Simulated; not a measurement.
# Run report: BaS3, geometry relaxation (part 1 of 2)

System: BaS3 (P-42₁m, 8 atoms in the cell).
Method: DFT, r2SCAN, plane waves, PAW, no spin polarisation.

The structure derives from a Materials Project entry. The geometry comes from this level: PBE. Figures and captions count atoms from 1; the log counts them from 0 in places.

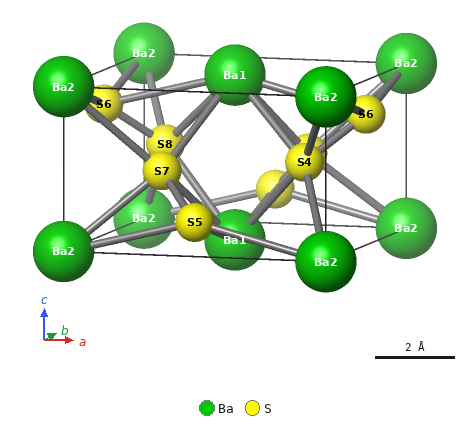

Fig. 1: The structure as given in the input (ball-and-stick view of the cell of the calculation, seen slightly off an axis; atoms are numbered from 1 in the order of the input). An atom can appear more than once, as a periodic image.

**Input**
```yaml
crystal:
  lattice:
    - [6.9573599791, 0.0, 0.0]
    - [0.0, 6.9573599791, 0.0]
    - [0.0, 0.0, 4.2141916633]
  atoms:
    - { symbol: Ba, position: [0.5, 0.5, 0.0] }
    - { symbol: Ba, position: [0.0, 0.0, 0.0] }
    - { symbol: S, position: [0.6797703044, 0.8202296956, 0.4728273967] }
    - { symbol: S, position: [0.8202296956, 0.3202296956, 0.5271726033] }
    - { symbol: S, position: [0.5, 0.0, 0.2068383695] }
    - { symbol: S, position: [0.0, 0.5, 0.7931616305] }
    - { symbol: S, position: [0.3202296956, 0.1797703044, 0.4728273967] }
    - { symbol: S, position: [0.1797703044, 0.6797703044, 0.5271726033] }
kpoints:
  mp_grid: { grid: [4, 4, 6] }
hamiltonian:
  xc: r2scan
scf:
  occupations: { method: fermi_dirac, width: 0.02 }
relax:
  f_tol: 0.005
  cell: {}
output:
  write_density: true
  write_potential: true
  elf: true
  volumetric_format: npy
```

Machine: 4 threads of Arm Neoverse V1, 24 GiB of memory available, shared host.

Launched with:
```bash
dft run input.yaml --threads 4 --pin off --max-ram 5529MiB --backend cpu --events-out ev --progress --plain --runs-dir out
```

**What the program printed**
```
Engine: dft, aarch64-unknown-linux-gnu
Pseudopotentials: kind: paw
Pseudopotential: Ba, paw, valence charge 10, recommended cutoff 500 eV (meta_gga), Ba.paw
Pseudopotential: S, paw, valence charge 6, recommended cutoff 500 eV (meta_gga), S.paw
Functional definition: r2SCAN
  parameter k0 = 0.174
  parameter k1 = 0.065
  parameter a1 = 4.9479
  exchange = r2scan_x(k0 = k0, k1 = k1, a1 = a1)
  correlation = r2scan_c
Crystal: 8 atoms, lattice volume = 203.987 Å³
Basis set: ecut = 500 eV, 5215 PW (Γ), exchange–correlation on 216×216×128 points (64 copies of the dense FFT grid, shifted against one another)
Bands: 36, of which v1, the nominal top of the filled ones, is band 28 counted from 1 (27 counted from 0)
Symmetry: 8 space group operations
Space group: P-421m (ITA 113), of the structure as read, at distance tolerance 5.9e-5 Å
k-points: 24 of 96 (time reversal used)
Non-local potential: Ba, projectors of the file, l = 0: 3, l = 1: 2, l = 2: 2, l = 3: 2
Non-local potential: S, projectors of the file, l = 0: 2, l = 1: 2, l = 2: 2
PAW form: soft (Blöchl's): semilocal exchange-correlation on the pseudo side does not see the compensation charge
PAW frozen core: Ba, regenerated for the run's functional (the file was generated under x = pbe(κ = 0.804, μ = 0.2195149727645171), c = pbe(β = 0.06672455060314922))
PAW frozen core: S, regenerated for the run's functional (the file was generated under x = pbe(κ = 0.804, μ = 0.2195149727645171), c = pbe(β = 0.06672455060314922))
PAW one-centre angular grid: Ba, 302 points (default); XC on 160 Gauss nodes
PAW one-centre angular grid: S, 302 points (default); XC on 160 Gauss nodes
Initial density: superposition of atomic densities (neutral atoms: chi_scale 0, normalization atom), corrected by the library's trained network
Initial wavefunctions: pseudopotential atomic-orbital guess
Functional: x = r2scan, c = r2scan; τ floored in thin density (d = 2e-4 eV/Å³)
SCF iter   1: F=—  HF=-17373.951382 eV  |F-HF|=—  |Δ(HF+E_count)|=         —  Δρ=5.03e-3  dr2=4.45e-2  dr2_τ=6.55e-2  ethr=1.77e-3  ⟨swp⟩=9.5  Hψ=4943  notcnv=0  defer=1
preconditioner: auto → Resta (q_TF=auto, 2.199 Å⁻¹)  ε∞=3.7  [insulator: Δε(μ)=1.744 eV  Ē_g=11.327 eV  σ=0.020 eV  W_gap=1.00  n_scr=38 (ndim 8)  ℏωp=18.7 eV  f_vac=0.000  D(μ)=0.00/eV (n_scr^D=0)  ε∞_Penn≈3.7]
SCF iter   2: F=—  HF=-17374.066485 eV  |F-HF|=—  |Δ(HF+E_count)|=   1.15e-1  Δρ=2.72e-3  dr2=1.28e-2  dr2_τ=4.92e-4  ethr=7.95e-5  ⟨swp⟩=2.2  Hψ=1832  notcnv=0  defer=92
SCF iter   3: F=—  HF=-17374.063037 eV  |F-HF|=—  |Δ(HF+E_count)|=   3.45e-3  Δρ=4.01e-4  dr2=3.26e-4  dr2_τ=3.52e-5  ethr=2.28e-5  ⟨swp⟩=3.0  Hψ=1608  notcnv=0  defer=92
SCF iter   4: F=—  HF=-17374.063095 eV  |F-HF|=—  |Δ(HF+E_count)|=   5.81e-5  Δρ=9.82e-5  dr2=1.97e-5  dr2_τ=1.36e-6  ethr=5.83e-7  ⟨swp⟩=2.0  Hψ=1314  notcnv=0  defer=92
SCF iter   5: F=—  HF=-17374.063241 eV  |F-HF|=—  |Δ(HF+E_count)|=   1.46e-4  Δρ=2.52e-5  dr2=1.70e-6  dr2_τ=1.77e-7  ethr=3.52e-8  ⟨swp⟩=2.0  Hψ=1424  notcnv=0  defer=92
SCF iter   6: F=—  HF=-17374.063242 eV  |F-HF|=—  |Δ(HF+E_count)|=   4.47e-7  Δρ=7.96e-6  dr2=2.09e-7  dr2_τ=2.08e-8  ethr=3.04e-9  ⟨swp⟩=2.7  Hψ=1379  notcnv=0  defer=92
SCF iter   7: F=-17374.063242 eV  HF=-17374.063242 eV  |F-HF|=3.24e-9  |Δ(HF+E_count)|=   1.33e-8  Δρ=1.54e-6  dr2=4.53e-9  dr2_τ=3.56e-10  ethr=1.79e-10  ⟨swp⟩=9.0  Hψ=5437  notcnv=0
SCF 1 converged in 7 iterations: F = -17374.063242 eV  dr2 = 4.53e-9
  greatest PAW one-centre occupation: 0.948 electrons in one spin orbital (limit 2), on the Ba atom at site 1 (counted from 0), in its partial waves of l = 0
relax step   1: F+E_penalty+E_count = -17374.06324164 eV  Δ(F+E_penalty+E_count) = +0.000e0 eV  max|allowed force component| = 1.853e-1 eV/Å  Δτ_max = 0.0000 Å  P = -0.802 GPa  Ω = 203.987 Å³  (7 SCF iters, dr2 threshold 1.00e-7 eV, accepted)
Crystal: 8 atoms, lattice volume = 201.005 Å³
Basis set: ecut = 500 eV, 5127 PW (Γ), exchange–correlation on 216×216×128 points (64 copies of the dense FFT grid, shifted against one another)
Initial density: handed on by an earlier stage of this run
Initial wavefunctions: those handed on with the density
iter 1 solved again at ethr=6.45e-6 eV; its pass at ethr=3.10e-3 eV (dr2=3.61e-3 eV) is discarded
SCF iter   1: F=—  HF=-17374.065699 eV  |F-HF|=—  |Δ(HF+E_count)|=         —  Δρ=9.03e-4  dr2=3.32e-3  dr2_τ=2.75e-3  ethr=6.45e-6  ⟨swp⟩=2.7  Hψ=4668  notcnv=0
preconditioner: auto → Resta (q_TF=auto, 2.205 Å⁻¹)  ε∞=3.8  [insulator: Δε(μ)=1.788 eV  Ē_g=11.384 eV  σ=0.020 eV  W_gap=1.00  n_scr=38 (ndim 8)  ℏωp=18.9 eV  f_vac=0.000  D(μ)=0.00/eV (n_scr^D=0)  ε∞_Penn≈3.8]
SCF iter   2: F=—  HF=-17374.072092 eV  |F-HF|=—  |Δ(HF+E_count)|=   6.39e-3  Δρ=5.10e-4  dr2=8.06e-4  dr2_τ=1.68e-5  ethr=5.93e-6  ⟨swp⟩=2.6  Hψ=1704  notcnv=0
SCF iter   3: F=—  HF=-17374.071980 eV  |F-HF|=—  |Δ(HF+E_count)|=   1.13e-4  Δρ=1.42e-4  dr2=6.26e-5  dr2_τ=3.64e-6  ethr=1.44e-6  ⟨swp⟩=3.0  Hψ=1395  notcnv=0
SCF iter   4: F=—  HF=-17374.072127 eV  |F-HF|=—  |Δ(HF+E_count)|=   1.47e-4  Δρ=3.33e-5  dr2=2.43e-6  dr2_τ=2.49e-7  ethr=1.12e-7  ⟨swp⟩=2.1  Hψ=1377  notcnv=0
SCF iter   5: F=-17374.072128 eV  HF=-17374.072128 eV  |F-HF|=5.98e-8  |Δ(HF+E_count)|=   1.38e-6  Δρ=8.71e-6  dr2=1.51e-7  dr2_τ=1.48e-8  ethr=1.43e-9  ⟨swp⟩=9.7  Hψ=6090  notcnv=0
SCF 2 converged in 5 iterations: F = -17374.072128 eV  dr2 = 1.51e-7
  Residual-converged pass: ⟨swp⟩=1.0  Hψ=960  notcnv=0  max |occ|·‖R‖ = 6.9e-9 eV (tolerance 1.0e-8 eV)  dr2=1.51e-7  dr2_τ=1.48e-8  dr2_onsite=3.14e-9  max |Δocc| = 0.0e0
  greatest PAW one-centre occupation: 0.948 electrons in one spin orbital (limit 2), on the Ba atom at site 0 (counted from 0), in its partial waves of l = 0
relax step   2: F+E_penalty+E_count = -17374.07212800 eV  Δ(F+E_penalty+E_count) = -8.886e-3 eV  max|allowed force component| = 1.051e-1 eV/Å  Δτ_max = 0.0099 Å  P = -0.052 GPa  Ω = 201.005 Å³  energy of the carried Pulay correction = +2.628e-4 eV  (5 SCF iters, dr2 threshold 8.00e-7 eV, accepted)
Crystal: 8 atoms, lattice volume = 201.518 Å³
iter 1 solved again at ethr=1.13e-6 eV; its pass at ethr=3.10e-3 eV (dr2=6.31e-4 eV) is discarded
SCF iter   1: F=—  HF=-17374.072744 eV  |F-HF|=—  |Δ(HF+E_count)|=         —  Δρ=4.80e-4  dr2=6.85e-4  dr2_τ=5.90e-4  ethr=1.13e-6  ⟨swp⟩=3.7  Hψ=4864  notcnv=0
preconditioner: auto → Resta (q_TF=auto, 2.204 Å⁻¹)  ε∞=3.7  [insulator: Δε(μ)=1.796 eV  Ē_g=11.397 eV  σ=0.020 eV  W_gap=1.00  n_scr=38 (ndim 8)  ℏωp=18.9 eV  f_vac=0.000  D(μ)=0.00/eV (n_scr^D=0)  ε∞_Penn≈3.7]
SCF iter   2: F=—  HF=-17374.073223 eV  |F-HF|=—  |Δ(HF+E_count)|=   4.79e-4  Δρ=2.38e-4  dr2=1.07e-4  dr2_τ=5.26e-6  ethr=1.13e-6  ⟨swp⟩=2.0  Hψ=1496  notcnv=0
SCF iter   3: F=—  HF=-17374.073213 eV  |F-HF|=—  |Δ(HF+E_count)|=   9.92e-6  Δρ=6.67e-5  dr2=6.94e-6  dr2_τ=3.63e-7  ethr=1.92e-7  ⟨swp⟩=2.0  Hψ=1154  notcnv=0
SCF iter   4: F=-17374.073214 eV  HF=-17374.073214 eV  |F-HF|=1.94e-7  |Δ(HF+E_count)|=   1.48e-6  Δρ=1.40e-5  dr2=3.83e-7  dr2_τ=3.30e-8  ethr=1.23e-9  ⟨swp⟩=7.8  Hψ=6403  notcnv=0
SCF 3 converged in 4 iterations: F = -17374.073214 eV  dr2 = 3.83e-7
relax step   3: F+E_penalty+E_count = -17374.07321428 eV  Δ(F+E_penalty+E_count) = -1.086e-3 eV  max|allowed force component| = 6.528e-3 eV/Å  Δτ_max = 0.0076 Å  P = +0.007 GPa  Ω = 201.518 Å³  energy of the carried Pulay correction = +2.172e-4 eV  (4 SCF iters, dr2 threshold 6.91e-7 eV, accepted)
Crystal: 8 atoms, lattice volume = 201.537 Å³
iter 1 solved again at ethr=4.54e-9 eV; its pass at ethr=3.10e-3 eV (dr2=2.54e-6 eV) is discarded
SCF iter   1: F=—  HF=-17374.073216 eV  |F-HF|=—  |Δ(HF+E_count)|=         —  Δρ=4.14e-5  dr2=2.43e-6  dr2_τ=3.43e-6  ethr=4.54e-9  ⟨swp⟩=3.0  Hψ=4686  notcnv=0
preconditioner: auto → Resta (q_TF=auto, 2.204 Å⁻¹)  ε∞=3.7  [insulator: Δε(μ)=1.795 eV  Ē_g=11.395 eV  σ=0.020 eV  W_gap=1.00  n_scr=38 (ndim 8)  ℏωp=18.9 eV  f_vac=0.000  D(μ)=0.00/eV (n_scr^D=0)  ε∞_Penn≈3.7]
SCF iter   2: F=—  HF=-17374.073221 eV  |F-HF|=—  |Δ(HF+E_count)|=   4.85e-6  Δρ=2.26e-5  dr2=7.16e-7  dr2_τ=1.51e-8  ethr=4.33e-9  ⟨swp⟩=2.0  Hψ=1459  notcnv=0
SCF iter   3: F=—  HF=-17374.073221 eV  |F-HF|=—  |Δ(HF+E_count)|=   5.52e-8  Δρ=3.55e-6  dr2=2.82e-8  dr2_τ=3.97e-9  ethr=1.28e-9  ⟨swp⟩=2.9  Hψ=1548  notcnv=0
SCF iter   4: F=-17374.073221 eV  HF=-17374.073221 eV  |F-HF|=2.90e-9  |Δ(HF+E_count)|=   2.48e-8  Δρ=1.17e-6  dr2=2.59e-9  dr2_τ=1.56e-10  ethr=4.76e-12  ⟨swp⟩=6.0  Hψ=5271  notcnv=0
SCF 4 converged in 4 iterations: F = -17374.073221 eV  dr2 = 2.59e-9
relax step   4: F+E_penalty+E_count = -17374.07322103 eV  Δ(F+E_penalty+E_count) = -6.743e-6 eV  max|allowed force component| = 1.017e-3 eV/Å  Δτ_max = 0.0004 Å  P = -0.002 GPa  Ω = 201.537 Å³  energy of the carried Pulay correction = +2.156e-4 eV  (4 SCF iters, dr2 threshold 2.66e-9 eV, accepted)
Initial wavefunctions: pseudopotential atomic-orbital guess (no wavefunctions were taken with the density)
iter 1 solved again at ethr=1.81e-7 eV; its pass at ethr=3.10e-3 eV (dr2=1.01e-4 eV) is discarded
SCF iter   1: F=—  HF=-17374.072865 eV  |F-HF|=—  |Δ(HF+E_count)|=         —  Δρ=7.29e-6  dr2=1.04e-8  dr2_τ=4.65e-8  ethr=1.81e-7  ⟨swp⟩=3.3  Hψ=7529  notcnv=0
eigensolver tolerance schedule: the retry pair's looser diagonalisation over-reported the residual by 9796.33 of it (diagonalisation noise at 1.34 of the residual, at the tolerance the schedule requests for it); recorded, not acted on — ethr = c·dr2/N_el stays at c = 1.0e-1
SCF iter   2: F=—  HF=-17374.073004 eV  |F-HF|=—  |Δ(HF+E_count)|=   1.39e-4  Δρ=3.94e-6  dr2=3.68e-9  dr2_τ=7.44e-9  ethr=1.85e-11  ⟨swp⟩=3.3  Hψ=1887  notcnv=0
SCF iter   3: F=—  HF=-17374.073004 eV  |F-HF|=—  |Δ(HF+E_count)|=   2.96e-8  Δρ=4.51e-7  dr2=2.76e-10  dr2_τ=7.71e-11  ethr=6.58e-12  ⟨swp⟩=2.0  Hψ=1488  notcnv=0
SCF iter   4: F=-17374.073004 eV  HF=-17374.073004 eV  |F-HF|=3.64e-12  |Δ(HF+E_count)|=  3.17e-10  Δρ=1.61e-7  dr2=3.95e-11  dr2_τ=7.56e-12  ethr=1.00e-12  ⟨swp⟩=7.4  Hψ=4373  notcnv=0
SCF 5 converged in 4 iterations: F = -17374.073004 eV  dr2 = 3.95e-11
relax step   5: F+E_penalty+E_count = -17374.07300390 eV  Δ(F+E_penalty+E_count) = +2.171e-4 eV  max|allowed force component| = 1.022e-3 eV/Å  Δτ_max = 0.0000 Å  P = -0.002 GPa  Ω = 201.537 Å³  stress off target by 5.01e-3 GPa  SCF on the basis re-selected at this cell (its energy is not comparable with the rows above)  (4 SCF iters)
```

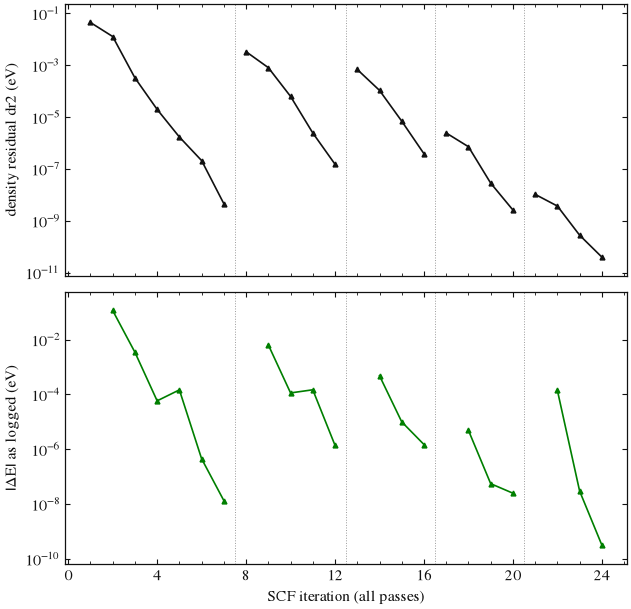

Fig. 2: Convergence of the self-consistent field: density residual dr2 and size of the energy change against the SCF iteration. The dotted lines part the SCF passes of the relaxation: geometry steps, rejected trials and re-solves on a re-selected basis. The 5 passes take 4 to 7 iterations each, 24 in all.

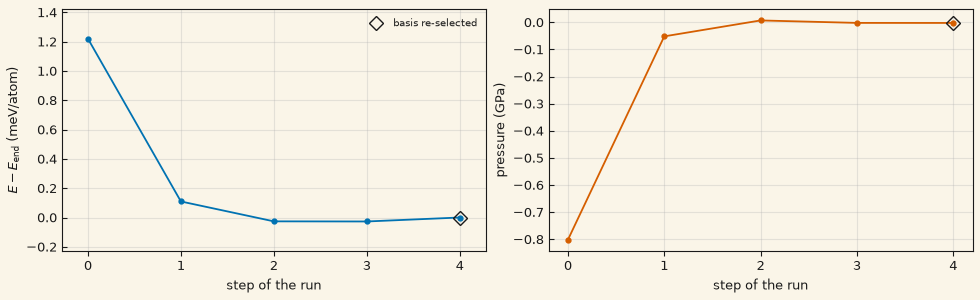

Fig. 3: Progress of the relaxation, step by step (the first geometry is step 0 here and step 1 in the log). Over 3 geometry steps the energy falls by 1.2 meV per atom. Largest force component: 0.19 eV/Å at the start, 0.001 eV/Å at the end. Pressure: −0.80 GPa at the start and 0.00 GPa at the end. The largest moves relative to the cell, 0.011 Å, are those of S3, S4, S7 and S8. Ba stays in place. A last SCF at the same geometry on a re-selected plane-wave basis shifts the energy by +0.0 meV per atom. (Atoms are counted from 1 in the order of the input.)

```
basis re-selected at this cell: Δ(F+E_penalty+E_count) = +2.171e-4 eV, ΔP = -0.000 GPa vs the last step (what re-selecting the basis moved, of the pressure what is left beyond the Pulay correction that the steps carried, after the strain that the cell walked since its last selection, with what the two solves' SCF thresholds leave and, on support functions, any second-order correction that the steps lacked; it is no measure of the basis error at this ecutwfc). This SCF's stress stands 5.01e-3 GPa from its target on what of the cell is left free (relax.cell.stress_tol is 5.00e-2 GPa) and its largest allowed force component is 1.02e-3 eV/Å (relax.f_tol is 5.00e-3 eV/Å): within both
SCF converged after 4 iterations
Free energy (F): -17374.073004 eV
Harris-Foulkes:  -17374.073004 eV  (|F-HF|=3.64e-12)
Internal energy: -17374.073004 eV  (E = F + TS)
E sigma→0 (E₀):  -17374.073004 eV
Fermi energy:    7.588024 eV
--- Per-component energies (eV) ---
  E_band       = -126.708127
  E_kinetic    = 978.100393
  E_local      = -1205.048632  (includes V_loc(G=0)·N_el)
  E_nonlocal   = 281.515295
  E_hartree    = 371.377898
  E_xc         = -866.097205
  E_vxc        = -864.589327  (∫ρ·V_xc dr)
  E_paw        = -14159.705160  (= ΣΔE_a)
  E_vpaw       = -100.871303  (= ΣTr[D̂ρ^β])
  E_aug_tail   = 0.000004  (compensation charges beyond the density's cutoff)
  E_vtau       = 41.429650  (kinetic-family band-sum trace: ∫τ·v_τ [+ j·A + Jᵃ·Aᵃ] dr)
  E_ewald      = -2773.697829
  E_core_change = -0.517769  (= ΣΔE_core)
  E_smearing   = -0.000000  (= −TS)
  E_closure    = -0.000000  (closes the sum)
  Σ components = -17374.073004   (vs F -17374.073004, Δ=0.00e0)
```

Run time: the r2SCAN relaxation behind this (8 atoms in its input) needed 47 s of wall time on 4 threads of Arm Neoverse V1. The machine was shared with other jobs. The program was a development build.
